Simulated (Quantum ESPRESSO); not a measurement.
# How SrCd2P2 (P-3m1) screens a charge (Quantum ESPRESSO)

Aim: the relaxed cell of SrCd2P2 (P-3m1) and its electronic and static dielectric tensors, which screen a charged defect from its periodic copies.

Program: Quantum ESPRESSO 7.5. Level of theory: Quantum ESPRESSO plane-wave DFT, PBEsol, GBRV 1.5 PBEsol potentials. Results are calculated unless marked as measured.

## (1) The structure

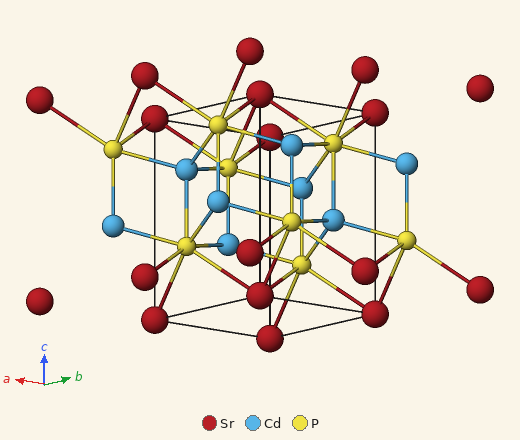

Start, viewed from a free direction; strontium red, cadmium blue, phosphorus yellow. 2×2×1 cells are drawn. Bonds to atoms that aren't drawn are left out. Some periodic images of atoms are drawn too.

## (2) Relaxing cell and atoms

Linear response needs a structure at rest, so cell and atoms are relaxed first, and a last SCF run takes the basis of the final cell.

Contents of pw.in:

```
&CONTROL
  calculation = 'vc-relax'
  prefix = 'pwscf'
  outdir = './tmp'
  pseudo_dir = './pseudo'
  tprnfor = .true.
  tstress = .true.
  disk_io = 'low'
  nstep = 70
  forc_conv_thr = 0.00019
  etot_conv_thr = 0.0001
/
&SYSTEM
  ibrav = 0
  A = 4.3595222
  nat = 5
  ntyp = 3
  ecutwfc = 40
  ecutrho = 324
  nbnd = 26
  occupations = 'fixed'
/
&ELECTRONS
  conv_thr = 5d-09
  electron_maxstep = 100
  mixing_beta = 0.5
/
&IONS
  ion_dynamics = 'bfgs'
/
&CELL
  press_conv_thr = 0.3
/
ATOMIC_SPECIES
Sr    87.6200 sr_pbesol_v1.uspp.F.UPF
Cd   112.4140 cd_pbesol_v1.uspp.F.UPF
P     30.9738 p_pbesol_v1.5.uspp.F.UPF
CELL_PARAMETERS alat
   1.0000000000    0.0000000000    0.0000000000
  -0.5000000000    0.8660254098    0.0000000000
   0.0000000000    0.0000000000    1.6771411555
ATOMIC_POSITIONS alat
Sr     0.0000000000    0.0000000000    0.0000000000
Cd    -0.0000000050    0.5773502761    1.0647687521
Cd     0.5000000050    0.2886751337    0.6123724034
P      0.5000000050    0.2886751337    1.2506018789
P     -0.0000000050    0.5773502761    0.4265392766
K_POINTS automatic
7 7 4 0 0 0
```

Command:

```console
$ OMP_NUM_THREADS=1 mpirun -n 4 pw.x -nk 4 -in pw.in > pw.out
```

What it wrote:

```text
[shortened: banners, details of potentials and solvers, and blank lines are left out]
     Message from routine setup:
     using ibrav=0 with symmetry is DISCOURAGED, use correct ibrav instead
     K-points division:     npool     =       4
     G-vector sticks info
     bravais-lattice index     =            0
     lattice parameter (alat)  =       8.2383  a.u.
     unit-cell volume          =     812.1075 (a.u.)^3
     number of atoms/cell      =            5
     number of atomic types    =            3
     number of electrons       =        44.00
     number of Kohn-Sham states=           26
     kinetic-energy cutoff     =      40.0000  Ry
     charge density cutoff     =     324.0000  Ry
     scf convergence threshold =      5.0E-09
     mixing beta               =       0.5000
     number of iterations used =            8  plain     mixing
     energy convergence thresh.=      1.0E-04
     force convergence thresh. =      1.9E-04
     press convergence thresh. =      3.0E-01
     Exchange-correlation= SLA  PW   PSX  PSC
                           (   1   4  10   8   0   0   0)
     nstep                     =           70
     crystal axes: (cart. coord. in units of alat)
               a(1) = (   1.000000   0.000000   0.000000 )
               a(2) = (  -0.500000   0.866025   0.000000 )
               a(3) = (   0.000000   0.000000   1.677141 )
     PseudoPot. # 1 for Sr read from file:
     sr_pbesol_v1.uspp.F.UPF
     Pseudo is Ultrasoft + core correction, Zval = 10.0
[...]
PseudoPot. # 2 for Cd read from file:
     cd_pbesol_v1.uspp.F.UPF
     Pseudo is Ultrasoft + core correction, Zval = 12.0
[...]
PseudoPot. # 3 for P  read from file:
     p_pbesol_v1.5.uspp.F.UPF
     Pseudo is Ultrasoft + core correction, Zval =  5.0
[...]
atomic species   valence    mass     pseudopotential
     Sr               10.00    87.62000     Sr( 1.00)
     Cd               12.00   112.41400     Cd( 1.00)
     P                 5.00    30.97380     P ( 1.00)
     12 Sym. Ops., with inversion, found
     site n.     atom                  positions (alat units)
         1        Sr     tau(   1) = (   0.0000000   0.0000000   0.0000000  )
         2        Cd     tau(   2) = (  -0.0000000   0.5773503   1.0647688  )
[...]
number of k points=    28
                       cart. coord. in units 2pi/alat
        k(    1) = (   0.0000000   0.0000000   0.0000000), wk =   0.0102041
        k(    2) = (   0.0000000   0.0000000   0.1490632), wk =   0.0204082
[...]
Dense  grid:    79981 G-vectors     FFT dimensions: (  48,  48,  80)
     Smooth grid:    27775 G-vectors     FFT dimensions: (  36,  36,  60)
     Check: negative core charge=   -0.000001
     starting charge      42.9688, renormalised to      44.0000
     Self-consistent Calculation
     iteration #  1     ecut=    40.00 Ry     beta= 0.50
     total energy              =    -330.10883139 Ry
     estimated scf accuracy    <       0.37944846 Ry
     iteration #  2     ecut=    40.00 Ry     beta= 0.50
[...]
total energy              =    -330.20960815 Ry
     estimated scf accuracy    <          9.3E-09 Ry
     iteration # 10     ecut=    40.00 Ry     beta= 0.50
[...]
k = 0.0000 0.0000 0.0000 (  3465 PWs)   bands (ev):
   -26.7176  -8.8752  -8.7187  -8.7187  -2.5918  -2.0300  -0.4997  -0.4997
    -0.4735  -0.4735  -0.1441  -0.1441  -0.0023   0.1673   0.1673   0.2948
[...]
k = 0.0000 0.0000 0.1491 (  3466 PWs)   bands (ev):
   -26.7176  -8.8764  -8.7187  -8.7187  -2.4951  -2.0921  -0.5026  -0.5026
    -0.4703  -0.4703  -0.1413  -0.1413  -0.0074   0.1303   0.1634   0.1634
[...]
[... the bands of further k-points are left out ...]
     highest occupied, lowest unoccupied level (ev):     8.2299    8.8527
!    total energy              =    -330.20960818 Ry
     estimated scf accuracy    <          1.3E-09 Ry
[...]
convergence has been achieved in  10 iterations
     Forces acting on atoms (cartesian axes, Ry/au):
     atom    1 type  1   force =    -0.00000000    0.00000000    0.00000000
     atom    2 type  2   force =     0.00000000   -0.00000000   -0.00001681
[...]
Total force =     0.000241     Total SCF correction =     0.000092
[...]
total   stress  (Ry/bohr**3)                   (kbar)     P=      -22.86
  -0.00015282  -0.00000000   0.00000000          -22.48       -0.00        0.00
   0.00000000  -0.00015282   0.00000000            0.00      -22.48        0.00
[...]
number of scf cycles    =   1
     number of bfgs steps    =   0
     enthalpy           new  =    -330.2096081788 Ry
     new trust radius        =       0.0228748282 bohr
[...]
new unit-cell volume =    802.67972 a.u.^3 (   118.94486 Ang^3 )
[...]
CELL_PARAMETERS (alat=  8.23830299)
   0.996179613   0.000000000   0.000000000
  -0.498089807   0.862716858   0.000000000
[...]
ATOMIC_POSITIONS (alat)
Sr              -0.0000000000        0.0000000000        0.0000000000
Cd              -0.0000000050        0.5751445749        1.0604932921
[...]
Self-consistent Calculation
[... 72 further cycles ...]
     iteration #  3     ecut=    40.00 Ry     beta= 0.50
     total energy              =    -330.21138156 Ry
     estimated scf accuracy    <       0.00318449 Ry
     iteration #  4     ecut=    40.00 Ry     beta= 0.50
     c_bands:  1 eigenvalues not converged
[...]
c_bands:  1 eigenvalues not converged
[...]
total energy              =    -330.21184976 Ry
     estimated scf accuracy    <          1.3E-10 Ry
     iteration # 12     ecut=    40.00 Ry     beta= 0.50
     End of self-consistent calculation
          k = 0.0000 0.0000 0.0000 (  3369 PWs)   bands (ev):
   -26.0806  -8.2878  -8.0951  -8.0951  -2.2986  -1.6748  -0.1240  -0.1240
    -0.0954  -0.0954   0.2641   0.2641   0.4190   0.6025   0.6025   0.7402
[...]
k =-0.0000-0.0000 0.1517 (  3351 PWs)   bands (ev):
   -26.0806  -8.2896  -8.0951  -8.0951  -2.1905  -1.7421  -0.1277  -0.1277
    -0.0910  -0.0910   0.2678   0.2678   0.4093   0.5494   0.5975   0.5975
[...]
[... the bands of further k-points are left out ...]
     highest occupied, lowest unoccupied level (ev):     8.7356    9.4945
!    total energy              =    -330.21184976 Ry
     estimated scf accuracy    <          1.3E-11 Ry
     The total energy is the sum of the following terms:
     one-electron contribution =     -75.75660137 Ry
     hartree contribution      =      68.98097749 Ry
     xc contribution           =    -108.09401658 Ry
     ewald contribution        =    -215.34220931 Ry
     convergence has been achieved in  12 iterations
     Forces acting on atoms (cartesian axes, Ry/au):
     atom    1 type  1   force =    -0.00000000    0.00000000    0.00000000
     atom    2 type  2   force =    -0.00000000   -0.00000000    0.00008510
[...]
Total force =     0.000169     Total SCF correction =     0.000015
          total   stress  (Ry/bohr**3)                   (kbar)     P=       -0.86
  -0.00000499  -0.00000000   0.00000000           -0.73       -0.00        0.00
  -0.00000000  -0.00000499   0.00000000           -0.00       -0.73        0.00
[...]
JOB DONE.
```

The job ended after 6.3 min (4 MPI ranks of Intel Xeon Platinum 8259CL at 2.50GHz (Skylake/Cascade Lake), shared host; peak memory 0.65 GiB).

The volume goes from 120.34 to 115.63 Å³, a change of -3.9 %.

## (3) Response to a field and to displacements

After an SCF run on the relaxed cell, ph.x solves the response to a uniform field (electronic tensor, Born charges) and to each displacement at the zone centre; dynmat.x imposes the sum rule and adds the polar modes' share, which gives the static tensor.

Contents of pw.in:

```
&CONTROL
  calculation = 'scf'
  prefix = 'pwscf'
  outdir = './tmp'
  pseudo_dir = './pseudo'
  tprnfor = .true.
  disk_io = 'low'
/
&SYSTEM
  ibrav = 0
  A = 4.31114949
  nat = 5
  ntyp = 3
  ecutwfc = 40
  ecutrho = 324
  nbnd = 26
  occupations = 'fixed'
/
&ELECTRONS
  conv_thr = 5d-09
  electron_maxstep = 100
  mixing_beta = 0.5
/
ATOMIC_SPECIES
Sr    87.6200 sr_pbesol_v1.uspp.F.UPF
Cd   112.4140 cd_pbesol_v1.uspp.F.UPF
P     30.9738 p_pbesol_v1.5.uspp.F.UPF
CELL_PARAMETERS alat
   0.9999999998    0.0000000000    0.0000000000
  -0.4999999999    0.8660254098    0.0000000000
   0.0000000000    0.0000000000    1.6663835437
ATOMIC_POSITIONS alat
Sr     0.0000000000    0.0000000000    0.0000000000
Cd    -0.0000000050    0.5773502761    1.0585952591
Cd     0.5000000049    0.2886751337    0.6077882846
P      0.5000000049    0.2886751337    1.2468666938
P     -0.0000000050    0.5773502761    0.4195168500
K_POINTS automatic
6 6 4 0 0 0
```

Contents of ph.in:

```
dielectric tensors
&INPUTPH
  prefix = 'pwscf'
  outdir = './tmp'
  tr2_ph = 1d-15
  epsil = .true.
  trans = .true.
  fildyn = 'dyn'
  alpha_mix(1) = 0.5
/
0.0 0.0 0.0
```

Contents of dynmat.in:

```
&INPUT
  fildyn = 'dyn'
  asr = 'crystal'
  lperm = .true.
/
```

Command:

```console
$ OMP_NUM_THREADS=1 mpirun -n 4 pw.x -nk 4 -in pw.in > pw.out
$ OMP_NUM_THREADS=1 mpirun -n 4 ph.x -nk 4 -in ph.in > ph.out
$ OMP_NUM_THREADS=1 dynmat.x -in dynmat.in > dynmat.out
```

What it wrote:

```text
[shortened: banners, details of potentials and solvers, and blank lines are left out]
[banner, memory and clock lines left out]
     ./tmp/pwscf.save/
     IMPORTANT: XC functional enforced from input :
     Exchange-correlation= PBESOL
                           (   1   4  10   8   0   0   0)
     Any further DFT definition will be discarded
     Please, verify this is what you really want
     G-vector sticks info
     Check: negative core charge=   -0.000001
     Number and degeneracy of irreps per q-point
       N         xq(1)         xq(2)         xq(3)   N irreps
       1   0.000000000   0.000000000   0.000000000      10
        1   1   2   2   1   1   1   2   2   2
     Calculation of q =    0.0000000   0.0000000   0.0000000
     dielectric tensors
     bravais-lattice index     =            0
     lattice parameter (alat)  =       8.1469  a.u.
     unit-cell volume          =     780.3357 (a.u.)^3
     number of atoms/cell      =            5
     number of atomic types    =            3
     kinetic-energy cut-off    =      40.0000  Ry
     charge density cut-off    =     324.0000  Ry
     convergence threshold     =      1.0E-15
     beta                      =       0.5000
     number of iterations used =            4
     Exchange-correlation= PBESOL
                           (   1   4  10   8   0   0   0)
     crystal axes: (cart. coord. in units of alat)
               a(1) = (  1.0000  0.0000  0.0000 )
               a(2) = ( -0.5000  0.8660  0.0000 )
               a(3) = (  0.0000  0.0000  1.6664 )
     Atoms inside the unit cell:
     site n.  atom      mass           positions (alat units)
        1  Sr     87.6200   tau(    1) = (    0.00000    0.00000    0.00000  )
        2  Cd    112.4140   tau(    2) = (   -0.00000    0.57735    1.05860  )
        3  Cd    112.4140   tau(    3) = (    0.50000    0.28868    0.60779  )
        4  P      30.9738   tau(    4) = (    0.50000    0.28868    1.24687  )
        5  P      30.9738   tau(    5) = (   -0.00000    0.57735    0.41952  )
     Computing dynamical matrix for
                    q = (   0.0000000   0.0000000   0.0000000 )
     13 Sym.Ops. (with q -> -q+G )
     G cutoff =  544.7148  (  76787 G-vectors)     FFT grid: ( 48, 48, 80)
     G cutoff =  268.9950  (  26719 G-vectors)  smooth grid: ( 36, 36, 60)
     number of k points=    24
                       cart. coord. in units 2pi/alat
        k(    1) = (   0.0000000   0.0000000   0.0000000), wk =   0.0138889
[... left out ...]
     PseudoPot. # 1 for Sr read from file:
     sr_pbesol_v1.uspp.F.UPF
     Pseudo is Ultrasoft + core correction, Zval = 10.0
[...]
PseudoPot. # 2 for Cd read from file:
     cd_pbesol_v1.uspp.F.UPF
     Pseudo is Ultrasoft + core correction, Zval = 12.0
[...]
PseudoPot. # 3 for P  read from file:
     p_pbesol_v1.5.uspp.F.UPF
     Pseudo is Ultrasoft + core correction, Zval =  5.0
[...]
Mode symmetry, D_3d (-3m)  point group:
     Electric field:
     Dielectric constant
     Born effective charges as d Force / d E
     Atomic displacements:
     There are   10 irreducible representations
     Representation     1      1 modes -  To be done
[... left out ...]
      Ez  (        0.00000        0.00000       -3.36807 )
           atom    5  P     Mean Z*:       -3.54175
      Ex  (       -3.62860        0.00000        0.00000 )
      Ey  (        0.00000       -3.62860       -0.00000 )
      Ez  (        0.00000        0.00000       -3.36807 )
          Effective charges Sum: Mean:       -0.37501
             -0.54783        0.00000        0.00000
[... left out ...]
          Effective charges (d Force / dE) in cartesian axis with asr applied:
           atom    1  Sr    Mean Z*:        2.73738
      E*x (        2.43604        0.00000        0.00000 )
      E*y (        0.00000        2.43604       -0.00000 )
      E*z (        0.00000       -0.00000        3.34006 )
           atom    2  Cd    Mean Z*:        2.09807
      E*x (        2.30101        0.00000       -0.00000 )
      E*y (        0.00000        2.30101        0.00000 )
      E*z (        0.00000       -0.00000        1.69217 )
           atom    3  Cd    Mean Z*:        2.09807
      E*x (        2.30101       -0.00000        0.00000 )
      E*y (       -0.00000        2.30101        0.00000 )
      E*z (        0.00000       -0.00000        1.69217 )
           atom    4  P     Mean Z*:       -3.46675
      E*x (       -3.51903        0.00000        0.00000 )
      E*y (       -0.00000       -3.51903        0.00000 )
      E*z (        0.00000        0.00000       -3.36219 )
           atom    5  P     Mean Z*:       -3.46675
      E*x (       -3.51903       -0.00000        0.00000 )
      E*y (        0.00000       -3.51903       -0.00000 )
      E*z (        0.00000        0.00000       -3.36219 )
     Representation #   1 mode #   1
     Self-consistent Calculation
[... left out ...]
     Self-consistent Calculation
[... left out ...]
     Self-consistent Calculation
[... left out ...]
          Dielectric constant in cartesian axis
          (      17.339422653       0.000000000       0.000000000 )
          (       0.000000000      17.339422420      -0.000000000 )
          (       0.000000000       0.000000000      12.348784180 )
[... left out ...]
     freq (    1) =      -0.208398 [THz] =      -6.951400 [cm-1]
     freq (    2) =      -0.160923 [THz] =      -5.367827 [cm-1]
     freq (    3) =      -0.160923 [THz] =      -5.367827 [cm-1]
     freq (    4) =       2.172317 [THz] =      72.460695 [cm-1]
     freq (    5) =       2.172317 [THz] =      72.460695 [cm-1]
     freq (    6) =       3.080704 [THz] =     102.761213 [cm-1]
     freq (    7) =       3.080704 [THz] =     102.761213 [cm-1]
     freq (    8) =       3.087024 [THz] =     102.972049 [cm-1]
     freq (    9) =       4.444968 [THz] =     148.268170 [cm-1]
     freq (   10) =       5.335343 [THz] =     177.967870 [cm-1]
     freq (   11) =       7.004545 [THz] =     233.646477 [cm-1]
     freq (   12) =       7.004545 [THz] =     233.646479 [cm-1]
     freq (   13) =       7.404357 [THz] =     246.982761 [cm-1]
     freq (   14) =       7.404357 [THz] =     246.982762 [cm-1]
     freq (   15) =       7.674522 [THz] =     255.994490 [cm-1]
[... left out ...]
     freq (   1-   1) =         -7.0  [cm-1]   --> A_2u L_2'       I
     freq (   2-   3) =         -5.4  [cm-1]   --> E_u  L_3'       I
     freq (   4-   5) =         72.5  [cm-1]   --> E_g  L_3        R
     freq (   6-   7) =        102.8  [cm-1]   --> E_u  L_3'       I
     freq (   8-   8) =        103.0  [cm-1]   --> A_1g L_1        R
     freq (   9-   9) =        148.3  [cm-1]   --> A_2u L_2'       I
     freq (  10-  10) =        178.0  [cm-1]   --> A_2u L_2'       I
     freq (  11-  12) =        233.6  [cm-1]   --> E_u  L_3'       I
     freq (  13-  14) =        247.0  [cm-1]   --> E_g  L_3        R
     freq (  15-  15) =        256.0  [cm-1]   --> A_1g L_1        R
```

Elapsed: 25 min, on 4 MPI ranks; peak memory 0.68 GiB.

dynmat.x ends with

```
# mode   [cm-1]    [THz]      IR
    1     -0.00   -0.0000    0.0000
    2      0.00    0.0000    0.0000
    3      0.00    0.0000    0.0000
    4     72.46    2.1723    0.0000
    5     72.46    2.1723    0.0000
    6    102.77    3.0809    0.1529
    7    102.77    3.0809    0.1529
    8    102.97    3.0870    0.0000
    9    148.27    4.4450    2.6217
   10    177.91    5.3335   18.3314
   11    233.64    7.0043   22.0310
   12    233.64    7.0043   22.0310
   13    246.98    7.4044    0.0000
   14    246.98    7.4044    0.0000
   15    255.99    7.6745    0.0000

Electronic dielectric permittivity tensor (relative, adimensional)
        17.339423    0.000000    0.000000
         0.000000   17.339422    0.000000
         0.000000   -0.000000   12.348784

 ... with zone-center polar mode contributions
        25.050659    0.000000   -0.000000
         0.000000   25.050659    0.000000
        -0.000000    0.000000   25.230933
```

Electronic dielectric tensor:

```
17.34  0.00  0.00
 0.00 17.34  0.00
 0.00  0.00 12.35
```

Static dielectric tensor:

```
25.05  0.00  0.00
 0.00 25.05  0.00
 0.00  0.00 25.23
```

Optical modes at the zone centre without the long-range field (cm⁻¹): 72, 72, 103, 103, 103, 148, 178, 234, 234, 247, 247, 256.

## (4) Outcome

| Quantity | Value |
| --- | --- |
| electronic dielectric constant, mean | 15.68 |
| static dielectric constant, mean | 25.11 |
| lowest optical mode | 72 cm⁻¹ |
| highest optical mode without the long-range field | 256 cm⁻¹ |

In words: The electrons alone screen by 15.68 on average and the ions raise this to 25.11, so the ions give 38 % of the static constant. All optical modes are real, so the cell is stable against zone-centre distortions; other wavevectors weren't tested. A semilocal functional tends to give too large an electronic constant, the mesh wasn't converged for it, and all is harmonic and at 0 K.

[Logs are printed without paths, hosts, clocks, repeated set-up lines and the standing remarks that a program may print on its own settings, such as how far it seeks lower states.]

[Hosts, paths, dates, database ids (printed as entryN), source tags and the programs' standing remarks are cut or masked in the printed files.]
